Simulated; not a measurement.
# AlNH (quartet): wave-function methods side by side at distance N2–H3 = 1.867 Å, 6-31G, part 2 of 2

Gaussian basis; 6-31G, core rule «outside noble gas», up to 6 orbitals frozen.

## (11) CASSCF and NEVPT2, 5 electrons in 5 orbitals

Contents of in.yaml:

```yaml
crystal:
  periodic: [false, false, false]
  atoms:
    - {symbol: Al, position_ang: [0.000000, -0.013359, 0.697800]}
    - {symbol: N, position_ang: [0.000000, 0.139402, -1.205049]}
    - {symbol: H, position_ang: [0.000000, -1.579578, -1.933606]}
basis:
  gaussian: {orbitals: 6-31G}
magnetization: {spin_polarized: false, initial_magnetization: 3}
correlation: {method: sc_nevpt2, electrons: outside_noble_gas, active_space: {window: {electrons: 5, orbitals: 5}}}
```

Started as:

```bash
$ dft run in.yaml --threads 1 --pin off --events-out ev --progress --plain --max-ram 2393MiB
```

Standard output, shortened:

```text
Functional definition: HF
  name "HF"
  cite "Fock, Z. Phys. 61, 126 (1930) doi:10.1007/BF01340294"
  parent pbe
[...]
302 factors; integrals over basis functions are off by at most 2.0e-4 eV
[...]
mean field -8074.20080854 eV, -296.7214068241 hartree, gradient 1.6e-6 eV, S^2 3.750000; 15 other end points of the search recorded, 0 dependent functions left out
reference -8074.20080854 eV, -296.7214068241 hartree; 12, 9 occupied and 12, 15 virtual orbitals, 302 factors
state -8074.65960981 eV, -296.7382674598 hartree
state -8074.65960981 eV, -296.7382674598 hartree; corrected -8076.59298512 eV, -296.8093176920 hartree
state -8074.57560785 eV, -296.7351804446 hartree
state -8074.57560785 eV, -296.7351804446 hartree; corrected -8076.65839176 eV, -296.8117213414 hartree
state -8074.57560785 eV, -296.7351804446 hartree; corrected -8076.65839176 eV, -296.8117213414 hartree
WARN: the results are in doubt because another end's mean lies 0.084 eV lower, and its corrected mean 0.065 eV higher
Total energy: -8076.65839176 eV, -296.8117213414 hartree
In doubt: another end's mean lies 0.084 eV lower, and its corrected mean 0.065 eV higher
```

Wall time 1.1 s (1 thread of Arm Neoverse V2, shared host).

From the report: 17 determinants; active occupations 1.93, 1.00, 1.00, 1.00, 0.07. Mind the lines of doubt at the end of the log.

## (12) CASSCF and MRCISD+Q, 9 electrons in 9 orbitals

Changes to in.yaml since step 11:

```diff
@@ -9,2 +9,2 @@
 magnetization: {spin_polarized: false, initial_magnetization: 3}
-correlation: {method: sc_nevpt2, electrons: outside_noble_gas, active_space: {window: {electrons: 5, orbitals: 5}}}
+correlation: {method: fic_mrcisd_q, electrons: outside_noble_gas, active_space: {window: {electrons: 9, orbitals: 9}, shells: [{species: Al, l: s, shell: 3}, {species: Al, l: p, shell: 3}, {species: H, l: s, shell: 1}, {species: "N", l: s, shell: 2}, {species: "N", l: p, shell: 2}]}}
```

Launched as before.

Standard output, shortened:

```text
Functional definition: HF
  name "HF"
  cite "Fock, Z. Phys. 61, 126 (1930) doi:10.1007/BF01340294"
  parent pbe
[...]
517 factors; integrals over basis functions are off by at most 1.0e-7 eV
[...]
mean field -8074.20100766 eV, -296.7214141416 hartree, gradient 1.6e-6 eV, S^2 3.750000; 15 other end points of the search recorded, 0 dependent functions left out
reference -8074.20100766 eV, -296.7214141416 hartree; 12, 9 occupied and 12, 15 virtual orbitals, 517 factors
state -8076.00395975 eV, -296.7876714086 hartree
contracted CI cycle   1: correlation 0.00000000 eV, 0.0000000000 hartree, residual 9.40e0 eV
contracted CI cycle   2: correlation -1.41631134 eV, -0.0520484818 hartree, residual 2.05e0 eV
contracted CI cycle   3: correlation -1.48368465 eV, -0.0545244054 hartree, residual 4.83e-1 eV
contracted CI cycle   4: correlation -1.48766302 eV, -0.0546706075 hartree, residual 1.17e-1 eV
contracted CI cycle   5: correlation -1.48791030 eV, -0.0546796948 hartree, residual 3.10e-2 eV
contracted CI cycle   6: correlation -1.48792621 eV, -0.0546802797 hartree, residual 7.99e-3 eV
contracted CI cycle   7: correlation -1.48792739 eV, -0.0546803231 hartree, residual 2.22e-3 eV
contracted CI cycle   8: correlation -1.48792748 eV, -0.0546803263 hartree, residual 7.00e-4 eV
state -8076.00395975 eV, -296.7876714086 hartree; corrected -8077.53996537 eV, -296.8441185740 hartree
Total energy: -8077.53996537 eV, -296.8441185740 hartree
Checks for a lower state left out: starts, orbital_swaps
```

Run time: 3.3 s. Hardware: 1 thread of Arm Neoverse V2, shared host; peak memory 0.31 GiB.

From the report: 3,528 determinants; active occupations 1.99, 1.94, 1.91, 1.02, 0.99, 0.98, 0.09, 0.05, 0.03.

## (13) CASSCF and MRCISD+Q(relaxed), 9 electrons in 9 orbitals

Contents of in.yaml:

```yaml
crystal:
  periodic: [false, false, false]
  atoms:
    - {symbol: Al, position_ang: [0.000000, -0.013359, 0.697800]}
    - {symbol: N, position_ang: [0.000000, 0.139402, -1.205049]}
    - {symbol: H, position_ang: [0.000000, -1.579578, -1.933606]}
basis:
  gaussian: {orbitals: 6-31G}
magnetization: {spin_polarized: false, initial_magnetization: 3}
correlation: {method: fic_mrcisd_q_relaxed, electrons: outside_noble_gas, active_space: {window: {electrons: 9, orbitals: 9}, shells: [{species: Al, l: s, shell: 3}, {species: Al, l: p, shell: 3}, {species: H, l: s, shell: 1}, {species: "N", l: s, shell: 2}, {species: "N", l: p, shell: 2}]}}
```

Launched as before.

Standard output, shortened:

```text
Functional definition: HF
  name "HF"
  cite "Fock, Z. Phys. 61, 126 (1930) doi:10.1007/BF01340294"
  parent pbe
[...]
517 factors; integrals over basis functions are off by at most 1.0e-7 eV
[...]
mean field -8074.20100766 eV, -296.7214141416 hartree, gradient 1.6e-6 eV, S^2 3.750000; 15 other end points of the search recorded, 0 dependent functions left out
reference -8074.20100766 eV, -296.7214141416 hartree; 12, 9 occupied and 12, 15 virtual orbitals, 517 factors
state -8076.00395975 eV, -296.7876714086 hartree
contracted CI cycle   1: correlation 0.00000000 eV, 0.0000000000 hartree, residual 9.40e0 eV
contracted CI cycle   2: correlation -1.41631134 eV, -0.0520484818 hartree, residual 2.37e0 eV
contracted CI cycle   3: correlation -1.52066872 eV, -0.0558835448 hartree, residual 9.75e-1 eV
[...]
contracted CI cycle  11: correlation -1.54948702 eV, -0.0569425976 hartree, residual 3.78e-2 eV
contracted CI cycle  12: correlation -1.54952455 eV, -0.0569439770 hartree, residual 2.44e-2 eV
contracted CI cycle  13: correlation -1.54953681 eV, -0.0569444273 hartree, residual 1.54e-2 eV
contracted CI cycle  14: correlation -1.54954237 eV, -0.0569446318 hartree, residual 1.04e-2 eV
contracted CI cycle  15: correlation -1.54954462 eV, -0.0569447145 hartree, residual 6.24e-3 eV
contracted CI cycle  16: correlation -1.54954551 eV, -0.0569447473 hartree, residual 3.51e-3 eV
contracted CI cycle  17: correlation -1.54954584 eV, -0.0569447593 hartree, residual 2.26e-3 eV
contracted CI cycle  18: correlation -1.54954599 eV, -0.0569447647 hartree, residual 1.72e-3 eV
contracted CI cycle  19: correlation -1.54954607 eV, -0.0569447679 hartree, residual 1.26e-3 eV
state -8076.00395975 eV, -296.7876714086 hartree; corrected -8077.60895543 eV, -296.8466539119 hartree
Total energy: -8077.60895543 eV, -296.8466539119 hartree
Checks for a lower state left out: starts, orbital_swaps
```

Wall time 4.5 s (1 thread of Arm Neoverse V2, shared host); peak memory 0.32 GiB.

From the report: 3,528 determinants; active occupations 1.99, 1.94, 1.91, 1.02, 0.99, 0.98, 0.09, 0.05, 0.03.

## (14) CASSCF and NEVPT2, 9 electrons in 9 orbitals

Contents of in.yaml:

```yaml
crystal:
  periodic: [false, false, false]
  atoms:
    - {symbol: Al, position_ang: [0.000000, -0.013359, 0.697800]}
    - {symbol: N, position_ang: [0.000000, 0.139402, -1.205049]}
    - {symbol: H, position_ang: [0.000000, -1.579578, -1.933606]}
basis:
  gaussian: {orbitals: 6-31G}
magnetization: {spin_polarized: false, initial_magnetization: 3}
correlation: {method: sc_nevpt2, electrons: outside_noble_gas, active_space: {window: {electrons: 9, orbitals: 9}, shells: [{species: Al, l: s, shell: 3}, {species: Al, l: p, shell: 3}, {species: H, l: s, shell: 1}, {species: "N", l: s, shell: 2}, {species: "N", l: p, shell: 2}]}}
```

The command is unchanged.

Standard output, shortened:

```text
Functional definition: HF
  name "HF"
  cite "Fock, Z. Phys. 61, 126 (1930) doi:10.1007/BF01340294"
  parent pbe
[...]
517 factors; integrals over basis functions are off by at most 1.0e-7 eV
[...]
mean field -8074.20100766 eV, -296.7214141416 hartree, gradient 1.6e-6 eV, S^2 3.750000; 15 other end points of the search recorded, 0 dependent functions left out
reference -8074.20100766 eV, -296.7214141416 hartree; 12, 9 occupied and 12, 15 virtual orbitals, 517 factors
state -8076.00395975 eV, -296.7876714086 hartree
state -8076.00395975 eV, -296.7876714086 hartree; corrected -8077.19056853 eV, -296.8312784771 hartree
Total energy: -8077.19056853 eV, -296.8312784771 hartree
Checks for a lower state left out: starts, orbital_swaps
```

Run time: 2.2 s. Hardware: 1 thread of Arm Neoverse V2, shared host.

From the report: 3,528 determinants; active occupations 1.99, 1.94, 1.91, 1.02, 0.99, 0.98, 0.09, 0.05, 0.03.

## (15) Full CI

Contents of in.yaml:

```yaml
crystal:
  periodic: [false, false, false]
  atoms:
    - {symbol: Al, position_ang: [0.000000, -0.013359, 0.697800]}
    - {symbol: N, position_ang: [0.000000, 0.139402, -1.205049]}
    - {symbol: H, position_ang: [0.000000, -1.579578, -1.933606]}
basis:
  gaussian: {orbitals: 6-31G}
magnetization: {spin_polarized: false, initial_magnetization: 3}
correlation: {method: fci, electrons: outside_noble_gas}
```

Launched as before.

Standard output, shortened:

```text
Functional definition: HF
  name "HF"
  cite "Fock, Z. Phys. 61, 126 (1930) doi:10.1007/BF01340294"
  parent pbe
[...]
517 factors; integrals over basis functions are off by at most 1.0e-7 eV
[...]
mean field -8074.20100766 eV, -296.7214141416 hartree, gradient 1.6e-6 eV, S^2 3.750000; 15 other end points of the search recorded, 0 dependent functions left out
[...]
determinant -8074.20100766 eV, -296.7214141416 hartree, with singles and doubles -8077.34215422 eV, -296.8368491485 hartree
determinant -8073.44541610 eV, -296.6936466637 hartree, with singles and doubles -8076.80835541 eV, -296.8172324042 hartree
determinant -8071.73122584 eV, -296.6306513335 hartree, with singles and doubles -8076.15397900 eV, -296.7931845146 hartree
determinant -8074.20100766 eV, -296.7214141416 hartree, with singles and doubles -8077.45710521 eV, -296.8410735195 hartree
determinant -8073.44541610 eV, -296.6936466637 hartree, with singles and doubles -8076.82914095 eV, -296.8179962584 hartree
6 core orbitals not correlated: weight in the atoms' cores, before any rotation towards them, 1.000 or more for the frozen orbitals, at most 0.000 for the correlated occupied ones
reference -8074.20100766 eV, -296.7214141416 hartree; 6, 3 occupied and 12, 15 virtual orbitals, 517 factors
state -8077.60799948 eV, -296.8466187816 hartree
Total energy: -8077.60799948 eV, -296.8466187816 hartree
```

Wall time 2.3 min (1 thread of Arm Neoverse V2, shared host); peak memory 0.99 GiB.

From the report: 7,588,672 determinants, symmetry A''.

## (16) Natural occupations

Natural occupations of the FCI state about the gap (report; correlated orbitals 1 to 10): 1.979, 1.923, 1.866, 1.022, 0.990, 0.985, 0.101, 0.049, 0.039, 0.013. The count of effectively unpaired electrons, Σ n²(2 − n)², is 3.14; a single determinant of this spin has 3.

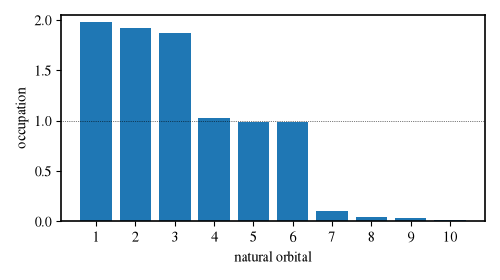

Natural occupations of the FCI state.

## (17) All levels against the top one

The yardstick is full CI for this spin, exact in this basis with these frozen cores. Rows without a time come out of other runs: HF, MP2 and CCSD of CCSD(T), CCSDT of CCSDT(Q), CASSCF and MRCISD of the multireference runs. The times of RCCSD(T), UCCSD(T) include forces.

Differences are taken before rounding.

| method | energy from the lowest RHF (meV) | from FCI (meV) | time |
| --- | --- | --- | --- |
| RHF | 0.0 | +3407.2 |  |
| UHF | -222.6 | +3184.6 |  |
| RMP2 | -2359.7 | +1047.5 |  |
| UMP2 | -2436.6 | +970.6 |  |
| CISD | -2967.8 | +439.4 | 0.9 s |
| RCCSD | -3256.2 | +151.0 |  |
| UCCSD | -3250.5 | +156.7 |  |
| RCCSD(T) | -3352.8 | +54.4 | 2.5 s |
| UCCSD(T) | -3344.9 | +62.2 | 1.3 s |
| BCCD(T) | -3348.1 | +59.1 | 2.3 s |
| RCCSDT | -3392.1 | +15.1 |  |
| UCCSDT | -3392.9 | +14.3 |  |
| RCCSDT(Q) | -3415.1 | -7.9 | 5.5 s |
| UCCSDT(Q) | -3412.8 | -5.6 | 3.3 s |
| RCCSDTQ | -3406.6 | +0.6 | 48 s |
| CASSCF pair | -458.8 | +2948.4 |  |
| MRCISD pair | -2960.2 | +447.0 |  |
| MRCISD+Q pair | -3206.2 | +201.0 | 1.5 s |
| CASSCF valence | -1803.2 | +1604.0 |  |
| NEVPT2 valence | -2989.8 | +417.4 | 2.2 s |
| MRCISD valence | -3291.1 | +116.1 |  |
| MRCISD+Q valence | -3339.2 | +68.0 | 3.3 s |
| MRCISD+Q(relaxed) valence | -3408.1 | -1.0 | 4.5 s |
| FCI | -3407.2 | 0 | 2.3 min |

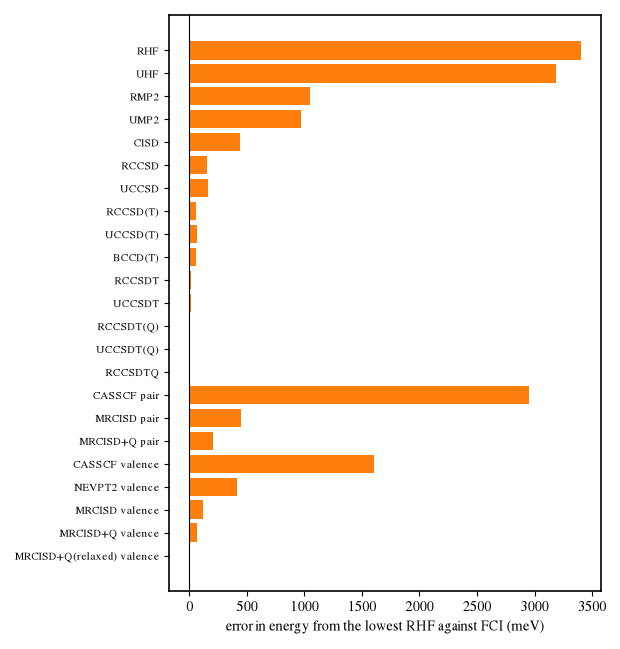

Deviations from FCI, method by method.

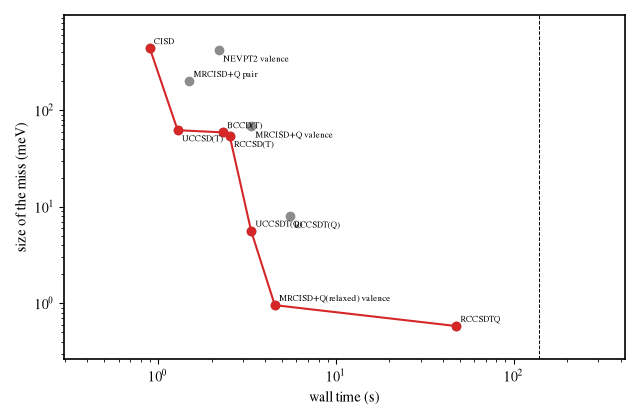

Accuracy for the time spent; red marks the levels that beat every quicker one drawn (of those quicker than the yardstick), and the dashed line is the time of FCI. Times are from a shared host.

Not comparable, so not listed: CASSCF and NEVPT2, 5 electrons in 5 orbitals (they don't share determinant, frozen orbitals or solution with the rows shown, or repeat one).

## (18) Results

The summary covers parts 1 to 2.

```
                         quantity                                                                     value
         FCI below the RHF energy                                                                -3.4072 eV
                    RMP2 from FCI                                                               +1047.5 meV
                    UMP2 from FCI                                                                +970.6 meV
                   RCCSD from FCI                                                                +151.0 meV
                RCCSD(T) from FCI                                                                 +54.4 meV
                UCCSD(T) from FCI                                                                 +62.2 meV
               RCCSDT(Q) from FCI                                                                  -7.9 meV
               UCCSDT(Q) from FCI                                                                  -5.6 meV
           MRCISD+Q pair from FCI                                                                +201.0 meV
          NEVPT2 valence from FCI                                                                +417.4 meV
        MRCISD+Q valence from FCI                                                                 +68.0 meV
levels within 1 kcal/mol (43 meV)  RCCSDT, UCCSDT, RCCSDT(Q), UCCSDT(Q), RCCSDTQ, MRCISD+Q(relaxed) valence
                    T1 diagnostic                                                                     0.151
   effectively unpaired electrons                                                                      3.14
```

In words: RCCSD(T) lands +54.4 meV from the yardstick (1.6 % of the correlation energy). RCCSDT(Q), UCCSDT(Q) fall below full CI: unrestricted runs freeze a spin-polarised core, another one than full CI's, and coupled cluster isn't variational. The occupations are near whole numbers, but T1 = 0.151 shows that the orbitals relax strongly. Of the multireference levels listed MRCISD+Q(relaxed) valence comes nearest in total energy (-1.0 meV), which doesn't show that its space is the better one. These misses are within one basis, not against nature; the frozen cores of restricted and unrestricted runs differ, which can shift their rows.

RCCSDTQ reaches 0.6 meV from the reference in 48 s, where FCI took 2.3 min; the quickest level in the cost chart, CISD, takes 0.9 s and misses by 439.4 meV.
